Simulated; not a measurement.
## Single-point calculation, with input and output: Hg (charge +0.2)

Hg (1 atom in the cell, total charge +0.2), computed with DFT PBE, scalar-relativistic, plane waves, PAW, no spin polarisation.

The structure derives from a Materials Project entry. Figures and captions count atoms from 1; the log counts them from 0 in places.

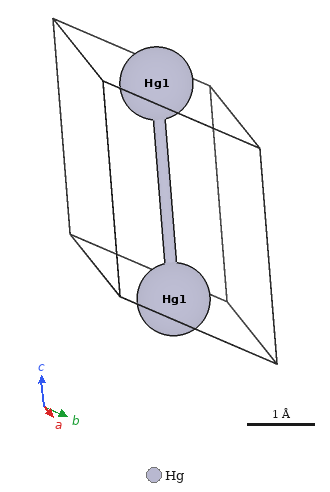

The input geometry (ball-and-stick view of the cell of the calculation, seen slightly off an axis; atoms are numbered from 1 in the order of the input).

Input file:
```yaml
crystal:
  lattice:
    - [-1.8767364354, 1.8767364354, 1.916844855]
    - [1.8767364354, -1.8767364354, 1.916844855]
    - [1.8767364354, 1.8767364354, -1.916844855]
  atoms:
    - { symbol: Hg, position: [0.5, 0.5, 0.0] }
total_charge: 0.2
basis:
  ecutwfc: 420
  fft_grid_basis: typed
kpoints:
  mp_grid: { grid: [12, 12, 12] }
hamiltonian:
  xc: pbe
  pseudopotentials: { kind: paw }
scf:
  occupations: { method: gaussian, width: 0.05 }
output:
  forces: true
  stress: true
  eigenvalues: true
  bader: true
  write_density: true
  volumetric_format: npy
```

Machine: 1 thread of Arm Neoverse V2, 112 GiB of memory available, shared host.

Launched with:
```bash
dft run input.yaml --threads 1 --pin off --max-ram 2560MiB --backend cpu --events-out ev --progress --plain --runs-dir out
```

The program's output:
```
Engine: dft, aarch64-unknown-linux-gnu
Pseudopotentials: kind: paw
Pseudopotential: Hg, paw, valence charge 20, recommended cutoff 420 eV (normal), Hg.paw
Functional definition: PBE
  parameter kappa = 0.804
  parameter beta = 0.06672455060314922
  exchange = pbe_x(kappa = kappa, mu = beta*pi^2/3)
  correlation = pbe_c(beta = beta)
Crystal: 1 atoms, lattice volume = 27.006 Å³
Basis set: ecut = 420 eV, 539 PW (Γ), exchange–correlation on 48×48×48 points (8 copies of the dense FFT grid, shifted against one another)
Bands: 14, of which v1, the nominal top of the filled ones, is band 10 counted from 1 (9 counted from 0)
Symmetry: 16 space group operations
Space group: I4/mmm (ITA 139), of the structure as read, at distance tolerance 3.0e-5 Å
k-points: 163 of 1728
Non-local potential: Hg, projectors of the file, l = 0: 3, l = 1: 2, l = 2: 2, l = 3: 1
PAW form: soft (Blöchl's): semilocal exchange-correlation on the pseudo side does not see the compensation charge
PAW one-centre angular grid: Hg, 590 points (default); XC on 64 Gauss nodes
Initial density: superposition of atomic densities (neutral atoms scaled as one to the charged cell's electrons: chi_scale 0, normalization atom), corrected by the library's trained network
Initial wavefunctions: pseudopotential atomic-orbital guess
Functional: x = pbe(κ = 0.804, μ = 0.2195149727645171), c = pbe(β = 0.06672455060314922)
SCF iter   1: F=—  HF=-13816.062367 eV  |F-HF|=—  |Δ(HF+E_count)|=         —  Δρ=4.86e-2  dr2=6.79e-1  ethr=1.77e-3  ⟨swp⟩=5.6  Hψ=12311  notcnv=0
preconditioner: auto → Kerker (q_TF=auto, 2.591 Å⁻¹)  [metal: Δε(μ)=0.015 eV  Ē_g=14.897 eV  σ=0.050 eV  W_gap=0.17  n_scr=12 (ndim 8)  ℏωp=24.5 eV  f_vac=0.000  D(μ)=0.34/eV (n_scr^D=0)]
SCF iter   2: F=—  HF=-13815.841661 eV  |F-HF|=—  |Δ(HF+E_count)|=   2.21e-1  Δρ=1.66e-2  dr2=1.02e-1  ethr=1.77e-3  ⟨swp⟩=2.8  Hψ=5490  notcnv=0  defer=15
SCF iter   3: F=—  HF=-13815.812975 eV  |F-HF|=—  |Δ(HF+E_count)|=   2.87e-2  Δρ=4.59e-3  dr2=3.93e-3  ethr=5.17e-4  ⟨swp⟩=2.0  Hψ=3863  notcnv=0  defer=15
SCF iter   4: F=—  HF=-13815.815178 eV  |F-HF|=—  |Δ(HF+E_count)|=   2.20e-3  Δρ=8.15e-4  dr2=2.12e-4  ethr=1.99e-5  ⟨swp⟩=2.1  Hψ=3935  notcnv=0  defer=15
SCF iter   5: F=—  HF=-13815.815299 eV  |F-HF|=—  |Δ(HF+E_count)|=   1.22e-4  Δρ=2.34e-4  dr2=1.22e-5  ethr=1.07e-6  ⟨swp⟩=2.1  Hψ=3195  notcnv=0  defer=15
SCF iter   6: F=—  HF=-13815.815310 eV  |F-HF|=—  |Δ(HF+E_count)|=   1.06e-5  Δρ=5.04e-5  dr2=6.02e-7  ethr=6.15e-8  ⟨swp⟩=2.0  Hψ=3173  notcnv=0  defer=15
SCF iter   7: F=-13815.815310 eV  HF=-13815.815310 eV  |F-HF|=1.10e-8  |Δ(HF+E_count)|=   1.94e-7  Δρ=1.29e-5  dr2=4.24e-8  ethr=5.05e-10  ⟨swp⟩=6.0  Hψ=10011  notcnv=0
SCF 1 converged in 7 iterations: F = -13815.815310 eV  dr2 = 4.24e-8
  greatest PAW one-centre occupation: 1.000 electrons in one spin orbital (limit 2), on the Hg atom at site 0 (counted from 0), in its partial waves of l = 0
SCF converged after 7 iterations
Free energy (F): -13815.815310 eV
Harris-Foulkes:  -13815.815310 eV  (|F-HF|=1.10e-8)
Internal energy: -13815.814935 eV  (E = F + TS)
E sigma→0 (E₀):  -13815.815123 eV
Entropy (-TS):   -0.000375 eV (-0.375 meV/atom)
Fermi energy:    11.455713 eV
--- Per-component energies (eV) ---
  E_band       = -431.773425
  E_kinetic    = 601.242134
  E_local      = -2704.198530  (includes V_loc(G=0)·N_el)
  E_nonlocal   = 72.467791
  E_hartree    = 1150.345979
  E_xc         = -218.313939
  E_vxc        = -259.416582  (∫ρ·V_xc dr)
  E_paw        = -9944.715689  (= ΣΔE_a)
  E_vpaw       = -442.571034  (= ΣTr[D̂ρ^β])
  E_aug_tail   = 0.000932  (compensation charges beyond the density's cutoff)
  E_ewald      = -2772.643613
  E_smearing   = -0.000375  (= −TS)
  E_closure    = 0.000000  (closes the sum)
  E_deformation_potential = 3.288587  (in the stress; not in F)
  Σ components = -13815.815310   (vs F -13815.815310, Δ=0.00e0)
--- Forces (eV/Å), atoms counted from 1 ---
  atom   1  Hg     0.00000000     0.00000000     0.00000000
  max |Σ_I F_I| component: 1.44e-28 eV/Å
--- Stress (GPa, compression-positive) ---
       -0.600456      -0.000000      -0.000000
       -0.000000      -0.600456       0.000000
       -0.000000      -0.000000      -0.584592
  P = ⅓ Tr σ = -0.5952 GPa (-5.952 kbar)
--- Band table (eV; the first three rows and the last of 163) ---
  k-point 0: bands = ["-102.1119", "-50.5573", "-50.5571", "-50.5571", "4.4775", "5.6413", "5.6413", "5.6868", "6.3158", "6.3628", "26.5271", "26.6823", "26.6823", "26.7718"]
  k-point 1: bands = ["-102.1119", "-50.5585", "-50.5579", "-50.5571", "4.6454", "5.6165", "5.6985", "5.7112", "6.3192", "6.3388", "25.2772", "26.0286", "26.1238", "26.4921"]
  k-point 2: bands = ["-102.1118", "-50.5621", "-50.5594", "-50.5570", "5.0639", "5.5496", "5.8033", "5.9083", "6.2928", "6.3295", "22.2185", "24.7396", "24.7495", "26.1392"]
  k-point 162: bands = ["-102.1108", "-50.5745", "-50.5734", "-50.5734", "5.1531", "5.1571", "6.7007", "6.7175", "6.7175", "14.6991", "15.9547", "16.3912", "16.3912", "21.8374"]
--- Bader charges: 1 site ---
  site symbol  charge [e]  shift [e]
     0     Hg      0.2000     0.0000
  estimated error of the sums over rays = 3.7e-7 e
```

Results in brief:

| quantity | value |
| --- | --- |
| outcome | converged |
| space group (tolerance 0.01 Å) | I4/mmm (139) |
| electrons treated | 19.800 |
| free energy | −13815.8153 eV |
| Fermi energy | 11.456 eV |
| gap on the k-point mesh | none (metallic) |
| pressure | −0.60 GPa |
| largest force (length of the vector) | under 0.001 eV/Å |
| wall time | 6.3 s |
| peak memory | 0.32 GiB |

Notes:

Spin–orbit coupling is left out, which matters for Hg.
